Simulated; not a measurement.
# BeCo (Pm-3m): phonon inputs changed

Which inputs matter for the phonons of BeCo (Pm-3m), and which break the run?

Main program and level: unnamed code; DFT PBEsol, scalar-relativistic, plane waves, PseudoDojo norm-conserving pseudopotentials.

## Step 1: Set-up

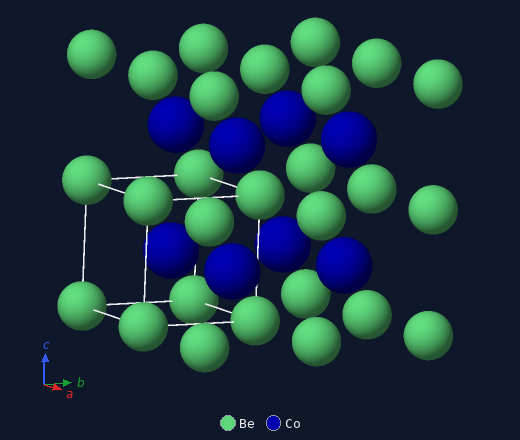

Start, viewed slightly off an axis; beryllium green, cobalt blue. 2×2×2 cells are drawn. Some periodic images of atoms are drawn too.

## Step 2: Linear response at the zone centre

The cell comes from relaxations at this level that are not shown. The zone centre comes first: it holds the modes that light can see, as far as symmetry allows. No field response is asked, since the mesh shows no gap.

Input file input.yaml:

```yaml
crystal:
  lattice:
    - [2.5675119103, 0.0, 0.0]
    - [0.0, 2.5675119103, 0.0]
    - [0.0, 0.0, 2.5675119103]
  atoms:
    - { symbol: Be, position: [0.0, 0.0, 0.0] }
    - { symbol: Co, position: [0.5, 0.5, 0.5], spin: -0.45 }
kpoints:
  mp_grid: { grid: [16, 16, 16] }
hamiltonian:
  xc: pbesol
  pseudopotentials: { kind: nc, accuracy: standard }
scf:
  occupations: { method: gaussian, width: 0.15 }
output:
  eigenvalues: true
  populations: true
magnetization:
  spin_polarized: true
phonons:
  method: dfpt
```

Started as:

```bash
$ dft run input.yaml --threads 4 --pin off --max-ram 7168MiB --backend cpu --events-out ev --progress --plain --runs-dir out
```

Numbers of over 12 decimals in the logs are rounded to 6 here.

Output:

```text
Engine: dft, aarch64-unknown-linux-gnu
Pseudopotentials: kind: nc
Pseudopotential: Be, nc, valence charge 4, recommended cutoff 1197.300995 eV (normal), Be.nc.paw (PseudoDojo's, or run here from an input of PseudoDojo's; its table is named by hamiltonian.pseudopotentials.accuracy)
Pseudopotential: Co, nc, valence charge 17, recommended cutoff 1306.14654 eV (normal), Co.nc.paw (PseudoDojo's, or run here from an input of PseudoDojo's; its table is named by hamiltonian.pseudopotentials.accuracy)
Functional definition: PBEsol
  exchange = pbesol_x
  correlation = pbesol_c
Crystal: 2 atoms, lattice volume = 16.925 Å³
Basis set: ecut = 1306.14654 eV, 1839 PW (Γ), exchange–correlation on 64×64×64 points (8 copies of the dense FFT grid, shifted against one another)
Bands: 15, of which v1, the nominal top of the filled ones, is band 11 counted from 1 (10 counted from 0)
Symmetry: 48 space group operations
Space group: Pm-3m (ITA 221), of the structure as read, at distance tolerance 2.6e-5 Å
Magnetic group: BNS 221.92 (UNI 1594), of the structure as read, at distance tolerance 2.6e-5 Å
k-points: 165 of 4096
Non-local potential: Be, projectors of the file, l = 0: 2, l = 1: 2
Non-local potential: Co, projectors of the file, l = 0: 2, l = 1: 2, l = 2: 2
Initial density: superposition of atomic densities (chi_scale 0.1, normalization cell)
Starting moments: Σ|m| = 0.45 μB on 1 of 2 sites
Initial wavefunctions: pseudopotential atomic-orbital guess
Functional: x = pbesol(κ = 0.804, μ = 0.123457), c = pbesol(β = 0.046)
SCF 1 converged in 10 iterations: F = -4537.102029 eV  dr2 = 8.54e-12
a single point of the input's cell can leave the moments in the input for a lower state (scf.lower_state_search): this run first made a single point of its cell. This run's own SCFs start from the density of the state that the single point found, with the moments in the input. The single point stayed on the moments in the input.
k-points: 405 of 4096 (irreducible under 8 space group operations, time reversal used)
Initial density: read from a saved state, or passed on in memory by an earlier SCF of this step, an earlier step, the calling program or the single point that the run made first
Stability of the state it starts from, as read at its close in the collinear treatment: not read negative (Ritz values of 1 − χ₀K, real part plus size of imaginary part, from 0.35 to 0.39, by its mixing steps under the symmetry group of the SCF that read it); its run was given moments
Starting moments: Σ|m| = 0.45 μB on 1 of 2 sites; this step starts from the density that it was given
iter 1 solved again at ethr=4.23e-7 eV; its pass at ethr=3.10e-3 eV (dr2=8.88e-5 eV) is discarded
SCF iter   1: F=—  HF=-4537.102048 eV  |F-HF|=—  |Δ(HF+E_count)|=         —  Δρ=1.74e-6 (↑7.83e-7 ↓1.74e-6)  dr2=2.83e-10  dr2_m=7.02e-11  M=-0.391 μB ∫|m|=0.452 μB  β_m=0.30  ethr=4.23e-7  ⟨swp⟩=3.1  Hψ=100236  notcnv=0
eigensolver tolerance schedule: the retry pair's looser diagonalisation over-reported the residual by 314136.46 of it (diagonalisation noise at an unbounded share of the residual, at the tolerance the schedule requests for it); recorded, not acted on — ethr = c·dr2/N_el stays at c = 1.0e-1
preconditioner: auto → none  [metal: Δε(μ)=0.010 eV  Ē_g=10.287 eV  σ=0.150 eV  W_gap=0.04  n_scr=6 (ndim 8)  ℏωp=29.9 eV  f_vac=0.000  D(μ)=1.69/eV (n_scr^D=26)]
SCF iter   2: F=—  HF=-4537.102029 eV  |F-HF|=—  |Δ(HF+E_count)|=   1.92e-5  Δρ=7.21e-7 (↑5.15e-7 ↓7.21e-7)  dr2=1.25e-10  dr2_m=9.38e-12  M=-0.391 μB ∫|m|=0.452 μB  β_m=0.26  ethr=1.35e-12  ⟨swp⟩=4.5  Hψ=35453  notcnv=0
SCF iter   3: F=—  HF=-4537.102029 eV  |F-HF|=—  |Δ(HF+E_count)|=  2.18e-11  Δρ=4.37e-7 (↑2.41e-7 ↓4.37e-7)  dr2=1.38e-11  dr2_m=7.49e-12  M=-0.391 μB ∫|m|=0.452 μB  β_m=0.24  ethr=1.00e-12  ⟨swp⟩=1.0  Hψ=12157  notcnv=0
SCF iter   4: F=-4537.102029 eV  HF=-4537.102029 eV  |F-HF|=3.64e-12  |Δ(HF+E_count)|=  2.73e-12  Δρ=3.61e-7 (↑1.97e-7 ↓3.61e-7)  dr2=9.42e-12  dr2_m=5.33e-12  M=-0.391 μB ∫|m|=0.452 μB  ethr=1.00e-12  ⟨swp⟩=6.4  Hψ=55341  notcnv=0
SCF 2 converged in 4 iterations: F = -4537.102029 eV  dr2 = 9.42e-12
DFPT response loops at Γ: preconditioner auto → Kerker (q_TF=auto, 2.828 Å⁻¹) (partly filled bands, converged f_vac=0.000); β = 1.00, the filter's whole step (`scf.mixing.beta` (0.30) is not read by the response loops under this deck's `scf.mixing.preconditioner`; to damp them name `kerker` or `kerker_dos`, under which they read `scf.mixing.beta`, and type it under 1.00, their step now; both keys bind the ground state too); Broyden in place of MSR1
SCF converged after 4 iterations
Magnetization: -0.3911 μB (10.3044 up, 10.6956 down)
Absolute magnetization: 0.4519 μB (∫|ρ↑−ρ↓|)
Spin contamination: 0.0027 ħ² per cell (⟨S²⟩ above its minimum at these occupations)
Per-site moments (μB) at R_I (Å): [(0.018264, 0.917206), (-0.412539, 0.917206)]
Free energy (F): -4537.102029 eV
Harris-Foulkes:  -4537.102029 eV  (|F-HF|=3.64e-12)
Internal energy: -4537.082963 eV  (E = F + TS)
E sigma→0 (E₀):  -4537.092496 eV
Entropy (-TS):   -0.019065 eV (-9.533 meV/atom)
Fermi energy:    15.727284 eV
--- Per-component energies (eV) ---
  E_band       = -426.927860
  E_kinetic    = 2079.604849
  E_local      = -3480.408083  (includes V_loc(G=0)·N_el)
  E_nonlocal   = -791.469912
  E_hartree    = 1210.861409
  E_xc         = -823.147101
  E_vxc        = -656.377579  (∫ρ·V_xc dr)
  E_ewald      = -2732.524125
  E_smearing   = -0.019065  (= −TS)
  E_closure    = 0.000000  (closes the sum)
  Σ components = -4537.102029   (vs F -4537.102029, Δ=0.00e0)
--- Band table (eV; the first three rows and the last of 810) ---
  k-point 0 ↑: bands = [... 7 lower, 13.0163, 15.9599, 15.9599, 15.9599, 23.5640, 23.5640, 23.5640, 31.3129]
  k-point 1 ↑: bands = [... 7 lower, 13.0356, 15.8960, 15.8960, 15.9640, 23.1085, 23.7060, 23.7060, 31.3128]
  k-point 2 ↑: bands = [... 7 lower, 13.0908, 15.7225, 15.7225, 15.9757, 22.0336, 24.1139, 24.1139, 31.3125]
  k-point 404 ↓: bands = [... 7 lower, 11.5395, 16.2280, 16.2280, 22.5098, 22.5098, 22.5098, 23.1890, 23.1890]
--- Phonons (Γ-DFPT): 2 representative perturbations + reference, on 405 of 4096 k-points (Σ response iterations 6) ---
  k mesh reduced under 8 symmetry operations, with k and −k counted as one. Each operation leaves every solved perturbation unchanged. A smaller set is not used because it would not reduce the number of displacements times k-points to solve
  ASR residual: 1.008e-3 → 0.000e0 eV/Å²; symmetrization residual: 1.546e-6 eV/Å²
  ASR residual per site (eV/Å²): 1.42e-4 1.01e-3
  Γ frequencies (cm⁻¹): 0.00 0.00 0.00 542.58 542.58 542.58
  non-analytic LO–TO correction: not included (Born effective charges unavailable; polar crystals: no LO–TO splitting at Γ)
--- Löwdin populations: 2 sites ---
  site symbol       q [e]    m [muB]
     0     Be      3.0524     0.0049
     1     Co     17.2138    -0.4201
  spilling = 0.034944 (of n_electrons = 21.000000)
```

Elapsed: 57 s, on 4 threads of Arm Neoverse V2, shared host; peak memory 1.8 GiB; 3.7 min of CPU time.

This step gave:

* magnetization: -0.3911 μB
* absolute magnetization: 0.4519 μB
* site moments: 0.01826, -0.4125 μB
* volume per atom: 8.463 Å³
* gap on the k-mesh: 0 eV
* sum-rule residual before enforcement: 0.001008 eV/Å²
* point group: m-3m
* highest optical mode at the zone centre (no LO-TO term): 542.6 cm⁻¹
* lowest optical zone-centre mode: 542.6 cm⁻¹

Patterns of degenerate modes are one choice out of their space. Modes at Γ, with each element's share of the kinetic energy:

```
mode  frequency (cm⁻¹)  symmetry  Be %  Co %
   1               0.0  acoustic    13    87
   2               0.0  acoustic    13    87
   3               0.0  acoustic    13    87
   4             542.6       T1u    87    13
   5             542.6       T1u    87    13
   6             542.6       T1u    87    13
```

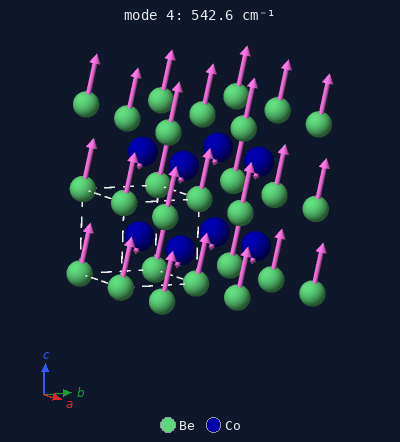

Displacement patterns of mode 4 at Γ; arrows are exaggerated. 2×2×2 cells are drawn. Some periodic images of atoms are drawn too.

Before it was imposed, the acoustic sum rule was missed by 0.0010 eV/Å². Small misses are needed for a sound result but don't prove that mesh and cutoff are converged. The lowest optical mode is real, 543 cm⁻¹.

## Step 3: Response at finite wavevector

Stability and thermal properties need the whole zone. Linear response on a 2×2×2 q mesh gives force constants as far as a supercell of that size would.

input.yaml, as its differences from that of step 2:

```diff
@@ -22 +22,8 @@
   method: dfpt
+  qmesh: [2, 2, 2]
+  temperatures: { t_max: 1000, t_step: 50 }
+  qpath:
+    path:
+      - [[0.0, 0.0, 0.0], [0.0, 0.5, 0.0], [0.5, 0.5, 0.0], [0.0, 0.0, 0.0], [0.5, 0.5, 0.5], [0.0, 0.5, 0.0]]
+      - [[0.5, 0.5, 0.5], [0.5, 0.5, 0.0]]
+    npoints: 10
```

Output:

```text
[...]
Crystal: 2 atoms, lattice volume = 16.925 Å³
Basis set: ecut = 1306.14654 eV, 1839 PW (Γ), exchange–correlation on 64×64×64 points (8 copies of the dense FFT grid, shifted against one another)
Bands: 15, of which v1, the nominal top of the filled ones, is band 11 counted from 1 (10 counted from 0)
Symmetry: 48 space group operations
[...]
k-points: 165 of 4096
[...]
Starting moments: Σ|m| = 0.45 μB on 1 of 2 sites
[...]
SCF 1 converged in 10 iterations: F = -4537.102029 eV  dr2 = 8.54e-12
[...]
SCF iter   5: F=-4537.102029 eV  HF=-4537.102029 eV  |F-HF|=1.82e-12  |Δ(HF+E_count)|=  9.09e-13  Δρ=1.11e-7 (↑7.21e-8 ↓1.11e-7)  dr2=1.35e-12  dr2_m=2.46e-13  M=-0.391 μB ∫|m|=0.452 μB  ethr=1.00e-12  ⟨swp⟩=5.2  Hψ=18836  notcnv=0
SCF 2 converged in 5 iterations: F = -4537.102029 eV  dr2 = 1.35e-12
[...]
SCF iter   4: F=-4537.102029 eV  HF=-4537.102029 eV  |F-HF|=6.37e-12  |Δ(HF+E_count)|=  1.82e-12  Δρ=2.99e-7 (↑1.55e-7 ↓2.99e-7)  dr2=8.84e-12  dr2_m=1.73e-12  M=-0.391 μB ∫|m|=0.452 μB  ethr=1.00e-12  ⟨swp⟩=3.5  Hψ=13449  notcnv=0
SCF 3 converged in 4 iterations: F = -4537.102029 eV  dr2 = 8.84e-12
phonons: the bands overlap, so this run is a metal and interpolates without the dipole-dipole term. If the crystal is really an insulator or semiconductor, its LO-TO splitting is missing
NSCF: frozen V_eff on 165 k-points
WARN: eigensolver did not converge (σ=↑ k=82): 1 band(s) unlocked after 20 sweeps at ethr=1.04e-12 eV (storage-precision floor; scheduled 1.00e-12 eV) (lowest unlocked band 14, counted from 0; max residual 4.17e-6 eV among the unlocked bands, 4.17e-6 eV over every band; other slots of this pass that fall short are told together in one closing line; warning suppressed until the next SCF loop or pass starts)
WARN: eigensolver did not converge in 5 slots of this pass, the one above among them; of largest residual over every band (σ=↓ k=83): 1 band(s) unlocked (lowest unlocked band 14, counted from 0; max residual 3.65e-5 eV among the unlocked bands, 3.65e-5 eV over every band); of lowest unlocked band (σ=↑ k=82): band 14
[...]
DFPT response loops at q = (0, 0, 0) (fractional): preconditioner auto → Kerker (q_TF=auto, 2.828 Å⁻¹) (partly filled bands, converged f_vac=0.000); β = 1.00, the filter's whole step (`scf.mixing.beta` (0.30) is not read by the response loops under this deck's `scf.mixing.preconditioner`; to damp them name `kerker` or `kerker_dos`, under which they read `scf.mixing.beta`, and type it under 1.00, their step now; both keys bind the ground state too); Broyden in place of MSR1
[...]
SCF converged after 5 iterations
Magnetization: -0.3911 μB (10.3044 up, 10.6956 down)
Absolute magnetization: 0.4519 μB (∫|ρ↑−ρ↓|)
[...]
Per-site moments (μB) at R_I (Å): [(0.018265, 0.917206), (-0.412539, 0.917206)]
Free energy (F): -4537.102029 eV
[...]
Internal energy: -4537.082963 eV  (E = F + TS)
E sigma→0 (E₀):  -4537.092496 eV
Entropy (-TS):   -0.019065 eV (-9.533 meV/atom)
Fermi energy:    15.727284 eV
[...]
--- Band table (eV; the first three rows and the last of 330) ---
  k-point 0 ↑: bands = [... 7 lower, 13.0163, 15.9599, 15.9599, 15.9599, 23.5640, 23.5640, 23.5640, 31.3129]
  k-point 1 ↑: bands = [... 7 lower, 13.0356, 15.8960, 15.8960, 15.9640, 23.1085, 23.7060, 23.7060, 31.3128]
  k-point 2 ↑: bands = [... 7 lower, 13.0908, 15.7225, 15.7225, 15.9757, 22.0336, 24.1139, 24.1139, 31.3125]
  k-point 164 ↓: bands = [... 7 lower, 11.5395, 16.2280, 16.2280, 22.5098, 22.5098, 22.5098, 23.1890, 23.1890]
--- Phonons (Γ-DFPT): 2 representative perturbations + reference (Σ response iterations 6) ---
  ASR residual: 2.705e-4 → 0.000e0 eV/Å²; symmetrization residual: 4.291e-7 eV/Å²
  ASR residual per site (eV/Å²): 5.08e-5 2.71e-4
  Γ frequencies (cm⁻¹): 0.00 0.00 0.00 542.58 542.58 542.58
--- Phonons (arbitrary-q DFPT): 4 irreducible q on the 2×2×2 mesh ---
  q = [0.0000, 0.0000, 0.0000] (star 1, of the zone-centre solve; hermiticity 1.01e-7, symmetrization 5.04e-15): -0.00 0.00 0.00 542.58 542.58 542.58
  q = [0.0000, 0.0000, -0.5000] (star 3, 4 solved perturbations in 2268 linear systems a pass and spin channel, the states on 729 of 4096 k-point pairs; hermiticity 4.34e-13, symmetrization 7.00e-13, the responses' own estimated error 3.9e-5 eV/Å²): 213.47 213.47 264.46 466.42 531.68 531.68
[...]
q = [-0.5000, -0.5000, -0.5000] (star 1, 2 solved perturbations on 405 of 4096 k-point pairs; hermiticity 1.68e-12, symmetrization 1.81e-12, the responses' own estimated error 3.8e-5 eV/Å²): 264.17 264.17 264.17 533.78 533.78 533.78
  sum rule: each row above includes the acoustic sum rule's correction from the zone centre's row sums; it moved no ω² by more than (1.24 cm⁻¹)²
  mesh force constants: q→R imaginary residual 2.26e-17; ASR residual 2.705e-4 → 0.000e0 eV/Å²; symmetrization residual 1.954e-14 eV/Å²
  interpolated dispersion: 62 rows × 6 modes
  density of states and harmonic sums: on the 24×24×24 q-mesh, interpolated from the force constants of a 2×2×2 supercell (no non-analytic term)
  largest difference from the sums on the solved wave vectors: F 5.45e-2 eV, S 8.68e-5 and C_V 3.23e-5 eV/K
  zero-point energy: 0.133809 eV/cell   skipped modes (ω ≤ 0): 3   left out of the sums: 3.62e-5 of the cell's modes: C_V's classical limit lies that fraction below 3 k_B per atom; for a crystal, a wire or a layer, F and S can be off by more, and a phonons.interpolated_qmesh denser along its periods is the remedy for the sampling
--- Löwdin populations: 2 sites ---
  site symbol       q [e]    m [muB]
     0     Be      3.0524     0.0049
     1     Co     17.2138    -0.4201
  spilling = 0.034944 (of n_electrons = 21.000000)
```

The job ended after 3.9 min (4 threads; peak memory 3.7 GiB; 15 min of CPU time).

This step gave:

* sum-rule residual before enforcement: 2.71e-4 eV/Å²
* lowest frequency on the path: 0 cm⁻¹
* highest frequency on the path or at a solved wavevector: 543.1 cm⁻¹
* mean frequency: 359.8 cm⁻¹
* lowest mode on the q mesh (acoustic modes at Γ apart): 124.4 cm⁻¹
* edges of the widest gap between branches, on path and mesh: 264.5, 466.4 cm⁻¹

Frequencies (cm⁻¹) solved at each irreducible wavevector; negative means imaginary. Frequencies by wavevector, by row:

```csv
q in reciprocal lattice units,star,mode 1,mode 2,mode 3,mode 4,mode 5,mode 6
0 0 0,1,0,0,0,542.6,542.6,542.6
0 0 -0.5,3,213.5,213.5,264.5,466.4,531.7,531.7
0 -0.5 -0.5,3,124.4,124.4,243.9,509.8,541.2,541.2
-0.5 -0.5 -0.5,1,264.2,264.2,264.2,533.8,533.8,533.8
```

Symmetry leaves 4 wavevectors to solve. The lowest mode among them, the acoustic zeros apart, lies at q = (0, -0.5, -0.5) and is real, 124 cm⁻¹.

## Step 4: Test: Raman by displacements

The change under test: Raman by displacements. Against the base run the input also has a cap on SCF iterations.

input.yaml, the sections that differ from step 3:

```yaml
scf:
  occupations: { method: gaussian, width: 0.15 }
  max_iter: 60
phonons:
  method: fd
  supercell: [1, 1, 1]
  raman: true
# crystal, kpoints, hamiltonian, output, magnetization: as in step 3
```

Output:

```text
Error: invalid value for `phonons.raman`: set with method: fd — Raman tensors are formed of the response to a field inside a basis, which finite displacements do not solve; remove raman or use method: dfpt
```

It took 0.01 s on 4 threads; peak memory 0.24 GiB.

The program refused the input before any cycle.

The program's message: “Error: invalid value for `phonons.raman`: set with method: fd — Raman tensors are formed of the response to a field inside a basis, which finite displacements do not solve; remove raman or use method: …”

The fault put into the input: Raman tensors asked of finite displacements.

(Part 1 of 2 ends here.)

[Logs are printed without paths, hosts, clocks, repeated set-up lines and the standing remarks that a program may print on its own settings, such as how far it seeks lower states.]

[Hosts, paths, dates, database ids (printed as entryN), source tags and the programs' standing remarks are cut or masked in the printed files.]
